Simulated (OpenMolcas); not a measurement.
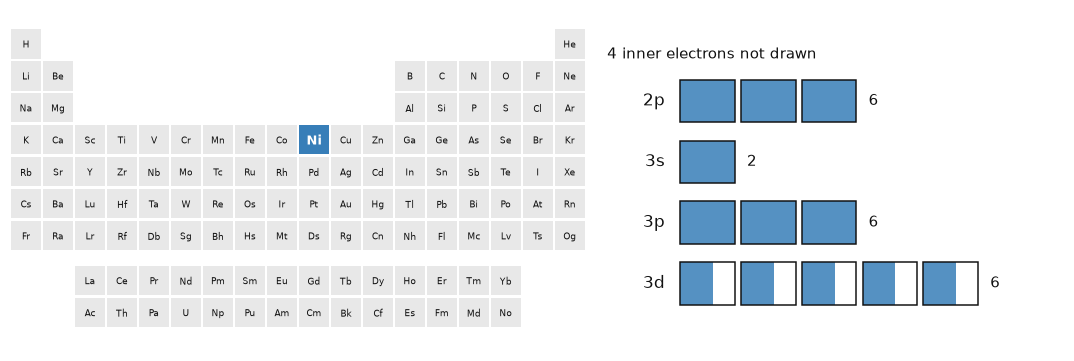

**Figure 1.** Left, the place of nickel in the periodic table; right, the outer shells of the leading configuration of the lowest level: a box for each of the 2l + 1 orbitals, shaded by the share of the shell that is filled, with the electron count at the right.

## Multiconfigurational calculation: Ni⁴⁺ (part 1 of 2)

- system: Ni⁴⁺, among 5 point charges of −2.5 e at 2.08 Å, square pyramid (C4v), whose field is part of the energies.
- method: state-averaged CASSCF, active space 6 electrons in the shell 3d, basis ANO-RCC-VTZP, DKH2 scalar Hamiltonian, spin-orbit coupling by RASSI with atomic mean-field integrals (OpenMolcas)

### Input
```
&GATEWAY
Coord
1

Ni 0.0 0.0 0.0
Basis=ANO-RCC-VTZP
Group=NoSym
NoMove
AngMom=0.0 0.0 0.0
AMFI
XField
5 Angstrom 0
2.080000 0.000000 0.000000 -2.500000
0.000000 2.080000 0.000000 -2.500000
-2.080000 0.000000 0.000000 -2.500000
0.000000 -2.080000 0.000000 -2.500000
0.000000 0.000000 2.080000 -2.500000
&SEWARD
&RASSCF
FileOrb=start.orb
Symmetry=1
Spin=5
nActEl=6 0 0
Inactive=9
Ras2=5
CIRoot=5 5 1
SDav=5
CIMx=300
Iter=120 100
PrWF=0.3
OrbListing=Nothing
MaxOrb=0
>>> COPY $Project.JobIph JOB001
&RASSCF
FileOrb=start.orb
Symmetry=1
Spin=3
nActEl=6 0 0
Inactive=9
Ras2=5
CIRoot=45 45 1
SDav=45
CIMx=300
Iter=120 100
PrWF=0.3
OrbListing=Nothing
MaxOrb=0
>>> COPY $Project.JobIph JOB002
&RASSCF
FileOrb=start.orb
Symmetry=1
Spin=1
nActEl=6 0 0
Inactive=9
Ras2=5
CIRoot=50 50 1
SDav=50
CIMx=300
Iter=120 100
PrWF=0.3
OrbListing=Nothing
MaxOrb=0
>>> COPY $Project.JobIph JOB003
&RASSI
NrOfJobIphs=3 5 45 50
1 2 3 4 5
1 2 3 4 5 6 7 8 9 10 11 12 13 14 15 16 17 18 19 20 21 22 23 24 25 26 27
28 29 30 31 32 33 34 35 36 37 38 39 40 41 42 43 44 45
1 2 3 4 5 6 7 8 9 10 11 12 13 14 15 16 17 18 19 20 21 22 23 24 25 26 27
28 29 30 31 32 33 34 35 36 37 38 39 40 41 42 43 44 45 46 47 48 49 50
IphNames
JOB001
JOB002
JOB003
EJob
SpinOrbit
DIPRint=1.0
SOCoupling=1000.0
Subsets=2
Property=9
'ANGMOM' 1 'ANGMOM' 2 'ANGMOM' 3 'MLTPL  1' 1 'MLTPL  1' 2 'MLTPL  1' 3
'AMFI' 1 'AMFI' 2 'AMFI' 3
SOProperty=3
'ANGMOM' 1 'ANGMOM' 2 'ANGMOM' 3
```

The file start.orb holds starting orbitals from an earlier step. A driver script formed the levels outside the program, from RASSI's spin-orbit matrix and the active-space energies, averaged over the components of each term or state.

Run as:
```bash
OMP_NUM_THREADS=1 MOLCAS_MEM=1689 MOLCAS_PROJECT=a pymolcas a.inp > a.log  # once for each step of the input, in one work folder
```

### Log (extracts)
```
--- SEWARD ---
Basis set label: NI.ANO-RCC...6S5P3D2F1G.

      Electronic valence basis set:
      ------------------
      Associated Effective Charge  28.000000 au
      Associated Actual Charge     28.000000 au
      Nuclear Model: Point charge

      Shell  nPrim  nBasis  Cartesian Spherical Contaminant
         s      21       6        X
         p      15       5        X
         d      10       3                 X
         f       6       2                 X
         g       4       1                 X
                  Relativistic Douglas-Kroll-Hess integrals:
                    - DKH order of Hamiltonian: 2
                    - DKH order of Properties : 0
                  Atomic mean-field integrals
--- RASSCF ---
Wave function specifications:
      -----------------------------

      Number of closed shell electrons          18
      Number of electrons in active shells       6
      Max number of holes in RAS1 space          0
      Max nr of electrons in RAS3 space          0
      Number of inactive orbitals                9
      Number of active orbitals                  5
      Number of secondary orbitals              45
      Spin quantum number                      2.0
      State symmetry                             1
Orbital specifications:
      -----------------------

      Symmetry species                           1
                                                 a
      Frozen orbitals                            0
      Inactive orbitals                          9
      Active orbitals                            5
      RAS1 orbitals                              0
      RAS2 orbitals                              5
      RAS3 orbitals                              0
      Secondary orbitals                        45
      Deleted orbitals                           0
      Number of basis functions                 59
      Number of CSFs                             5
      Number of root(s) required                 5
      Iter CI   SX   CI       RASSCF       Energy    max ROT     max BLB   max BLB  Level Ln srch  Step   QN
          iter iter root      energy       change     param      element    value   shift minimum  type update
 Nr of preliminary CI iterations:   1
      Total energies have been shifted. Add                -1000.00 au
        1   1   11    0  -526.83002658    0.00E+00  -2.13E-01*  14  31 1  9.06E-01*  0.00   0.00    SX    NO
        2   1   14    0  -527.70383190   -8.74E-01*  4.86E-02    9  23 1  4.12E-01*  0.00   0.00    SX    NO
        3   1   12    0  -527.78020124   -7.64E-02* -3.12E-02    7  21 1 -1.46E-01*  0.00   0.00    SX    NO
        4   1   13    0  -527.79210017   -1.19E-02* -1.88E-02    9  23 1  9.52E-02*  0.00   0.00    SX    NO
        5   1   12    0  -527.79591360   -3.81E-03* -7.08E-03    7  21 1 -5.47E-02*  0.00   0.63    QN   YES
        6   1    9    0  -527.79807548   -2.16E-03*  3.45E-04    7  21 1 -1.84E-03*  0.00   1.04    QN   YES
        7   1    7    0  -527.79807884   -3.36E-06*  1.85E-05    9  23 1  5.25E-05   0.00   1.00    QN   YES
        8   1    6    0  -527.79807885   -2.78E-09   7.01E-06    9  12 1  9.06E-06   0.00   0.97    QN   YES
      Convergence after  8 iterations
        9   1    6    0  -527.79807885   -1.45E-10   7.01E-06   12  16 1  1.66E-06   0.00   0.97    QN   YES
      Natural orbitals and occupation numbers for root  1
      sym 1:   1.000000   1.000000   2.000000   1.000000   1.000000
      Natural orbitals and occupation numbers for root  2
      sym 1:   1.000000   2.000000   1.000000   1.000000   1.000000
      Natural orbitals and occupation numbers for root  3
      sym 1:   1.000000   1.000000   2.000000   1.000000   1.000000
::    RASSCF root number  1 Total energy:  -1527.80687633
::    RASSCF root number  2 Total energy:  -1527.80546916
::    RASSCF root number  3 Total energy:  -1527.80546916
::    RASSCF root number  4 Total energy:  -1527.79020169
::    RASSCF root number  5 Total energy:  -1527.78237791
--- RASSCF ---
Wave function specifications:
      -----------------------------

      Number of closed shell electrons          18
      Number of electrons in active shells       6
      Max number of holes in RAS1 space          0
      Max nr of electrons in RAS3 space          0
      Number of inactive orbitals                9
      Number of active orbitals                  5
      Number of secondary orbitals              45
      Spin quantum number                      1.0
      State symmetry                             1
Orbital specifications:
      -----------------------

      Symmetry species                           1
                                                 a
      Frozen orbitals                            0
      Inactive orbitals                          9
      Active orbitals                            5
      RAS1 orbitals                              0
      RAS2 orbitals                              5
      RAS3 orbitals                              0
      Secondary orbitals                        45
      Deleted orbitals                           0
      Number of basis functions                 59
      Number of CSFs                            45
      Number of root(s) required                45
      Iter CI   SX   CI       RASSCF       Energy    max ROT     max BLB   max BLB  Level Ln srch  Step   QN
          iter iter root      energy       change     param      element    value   shift minimum  type update
 Nr of preliminary CI iterations:   1
      Total energies have been shifted. Add                -1000.00 au
        1   1   11    0  -527.59447618    0.00E+00   7.38E-03   14  31 1 -2.10E-02*  0.00   0.00    SX    NO
        2   1   11    0  -527.59502533   -5.49E-04* -2.29E-03    7  23 1 -1.54E-02*  0.00   0.00    SX    NO
        3   1   11    0  -527.59510481   -7.95E-05*  1.48E-03    7  23 1  7.33E-03*  0.00   0.00    SX    NO
        4   1   10    0  -527.59513195   -2.71E-05*  8.73E-04    7  23 1 -4.76E-03*  0.00   0.00    SX    NO
        5   1   10    0  -527.59514195   -1.00E-05* -3.31E-04    7  23 1  2.85E-03*  0.00   0.62    QN   YES
        6   1    4    0  -527.59514781   -5.85E-06*  8.00E-07   14  36 1  4.25E-06   0.00   1.00    QN   YES
        7   1    3    0  -527.59514781   -3.75E-11  -2.20E-07    6  17 1  7.85E-07   0.00   0.99    QN   YES
      Convergence after  7 iterations
        8   1    3    0  -527.59514781    0.00E+00  -2.20E-07    3  34 1 -1.72E-07   0.00   0.99    QN   YES
      Natural orbitals and occupation numbers for root  1
      sym 1:   0.672056   1.318415   1.025328   1.378411   1.605791
      Natural orbitals and occupation numbers for root  2
      sym 1:   1.318415   1.605791   0.672056   1.025328   1.378411
      Natural orbitals and occupation numbers for root  3
      sym 1:   0.602870   1.027852   1.730224   1.611202   1.027852
::    RASSCF root number  1 Total energy:  -1527.67338879
::    RASSCF root number  2 Total energy:  -1527.67338879
::    RASSCF root number  3 Total energy:  -1527.67029480
::    RASSCF root number  4 Total energy:  -1527.66868071
::    RASSCF root number  5 Total energy:  -1527.66863265
::    RASSCF root number  6 Total energy:  -1527.66863265
::    RASSCF root number  7 Total energy:  -1527.66824990
::    RASSCF root number  8 Total energy:  -1527.66619119
::    RASSCF root number  9 Total energy:  -1527.66552844
::    RASSCF root number 10 Total energy:  -1527.66552844
::    RASSCF root number 11 Total energy:  -1527.66487440
::    RASSCF root number 12 Total energy:  -1527.65451022
::    RASSCF root number 13 Total energy:  -1527.65451022
::    RASSCF root number 14 Total energy:  -1527.65120228
::    RASSCF root number 15 Total energy:  -1527.65007391
::    RASSCF root number 16 Total energy:  -1527.64686088
::    RASSCF root number 17 Total energy:  -1527.64554760
::    RASSCF root number 18 Total energy:  -1527.64554760
::    RASSCF root number 19 Total energy:  -1527.64390764
::    RASSCF root number 20 Total energy:  -1527.64390558
::    RASSCF root number 21 Total energy:  -1527.64390558
::    RASSCF root number 22 Total energy:  -1527.63282402
::    RASSCF root number 23 Total energy:  -1527.63219091
::    RASSCF root number 24 Total energy:  -1527.63207205
::    RASSCF root number 25 Total energy:  -1527.63207205
::    RASSCF root number 26 Total energy:  -1527.62741326
::    RASSCF root number 27 Total energy:  -1527.62741326
::    RASSCF root number 28 Total energy:  -1527.62740876
::    RASSCF root number 29 Total energy:  -1527.62549084
::    RASSCF root number 30 Total energy:  -1527.62517858
--- RASSCF ---
Wave function specifications:
      -----------------------------

      Number of closed shell electrons          18
      Number of electrons in active shells       6
      Max number of holes in RAS1 space          0
      Max nr of electrons in RAS3 space          0
      Number of inactive orbitals                9
      Number of active orbitals                  5
      Number of secondary orbitals              45
      Spin quantum number                      0.0
      State symmetry                             1
Orbital specifications:
      -----------------------

      Symmetry species                           1
                                                 a
      Frozen orbitals                            0
      Inactive orbitals                          9
      Active orbitals                            5
      RAS1 orbitals                              0
      RAS2 orbitals                              5
      RAS3 orbitals                              0
      Secondary orbitals                        45
      Deleted orbitals                           0
      Number of basis functions                 59
      Number of CSFs                            50
      Number of root(s) required                50
      Iter CI   SX   CI       RASSCF       Energy    max ROT     max BLB   max BLB  Level Ln srch  Step   QN
          iter iter root      energy       change     param      element    value   shift minimum  type update
 Nr of preliminary CI iterations:   1
      Total energies have been shifted. Add                -1000.00 au
        1   1   11    0  -527.49401882    0.00E+00  -2.69E-03   14  31 1 -7.06E-03*  0.00   0.00    SX    NO
        2   1   10    0  -527.49415700   -1.38E-04* -8.77E-04    7  23 1 -7.75E-03*  0.00   0.00    SX    NO
        3   1   10    0  -527.49417675   -1.98E-05* -5.67E-04    7  23 1  3.70E-03*  0.00   0.00    SX    NO
        4   1    9    0  -527.49418363   -6.88E-06* -3.37E-04    7  23 1 -2.41E-03*  0.00   0.00    SX    NO
        5   1    9    0  -527.49418619   -2.56E-06* -1.28E-04    7  23 1  1.45E-03*  0.00   0.62    QN   YES
        6   1    3    0  -527.49418772   -1.53E-06* -2.63E-07    6  17 1  1.44E-06   0.00   1.00    QN   YES
        7   1    2    0  -527.49418772   -8.41E-12  -5.03E-08    9  22 1 -3.88E-07   0.00   1.00    QN   YES
      Convergence after  7 iterations
        8   1    2    0  -527.49418772    6.82E-13  -5.03E-08   13  47 1  1.04E-07   0.00   1.00    QN   YES
      Natural orbitals and occupation numbers for root  1
      sym 1:   1.988669   1.217779   0.790881   1.001335   1.001335
      Natural orbitals and occupation numbers for root  2
      sym 1:   1.990141   1.176730   0.833063   1.000033   1.000033
      Natural orbitals and occupation numbers for root  3
      sym 1:   1.371524   0.645041   1.642343   0.989646   1.351447
::    RASSCF root number  1 Total energy:  -1527.60915198
::    RASSCF root number  2 Total energy:  -1527.60904942
::    RASSCF root number  3 Total energy:  -1527.60810851
::    RASSCF root number  4 Total energy:  -1527.60810851
::    RASSCF root number  5 Total energy:  -1527.60714523
::    RASSCF root number  6 Total energy:  -1527.60432492
::    RASSCF root number  7 Total energy:  -1527.60163652
::    RASSCF root number  8 Total energy:  -1527.60163652
::    RASSCF root number  9 Total energy:  -1527.59865115
::    RASSCF root number 10 Total energy:  -1527.59770930
::    RASSCF root number 11 Total energy:  -1527.59654324
::    RASSCF root number 12 Total energy:  -1527.59654324
::    RASSCF root number 13 Total energy:  -1527.59653803
::    RASSCF root number 14 Total energy:  -1527.58882070
::    RASSCF root number 15 Total energy:  -1527.58827802
::    RASSCF root number 16 Total energy:  -1527.58827802
::    RASSCF root number 17 Total energy:  -1527.58664087
::    RASSCF root number 18 Total energy:  -1527.58538976
::    RASSCF root number 19 Total energy:  -1527.58457541
::    RASSCF root number 20 Total energy:  -1527.58438531
::    RASSCF root number 21 Total energy:  -1527.58362633
::    RASSCF root number 22 Total energy:  -1527.58362633
::    RASSCF root number 23 Total energy:  -1527.55735847
::    RASSCF root number 24 Total energy:  -1527.54990725
::    RASSCF root number 25 Total energy:  -1527.54184824
::    RASSCF root number 26 Total energy:  -1527.53578925
::    RASSCF root number 27 Total energy:  -1527.53578925
::    RASSCF root number 28 Total energy:  -1527.52392917
::    RASSCF root number 29 Total energy:  -1527.51054960
::    RASSCF root number 30 Total energy:  -1527.51054960
```

(Continued in part 2.) Outcome of the run: converged.

Time and hardware: the OpenMolcas run behind this took 22 s on one thread of Arm Neoverse V2. The host was shared with other jobs.
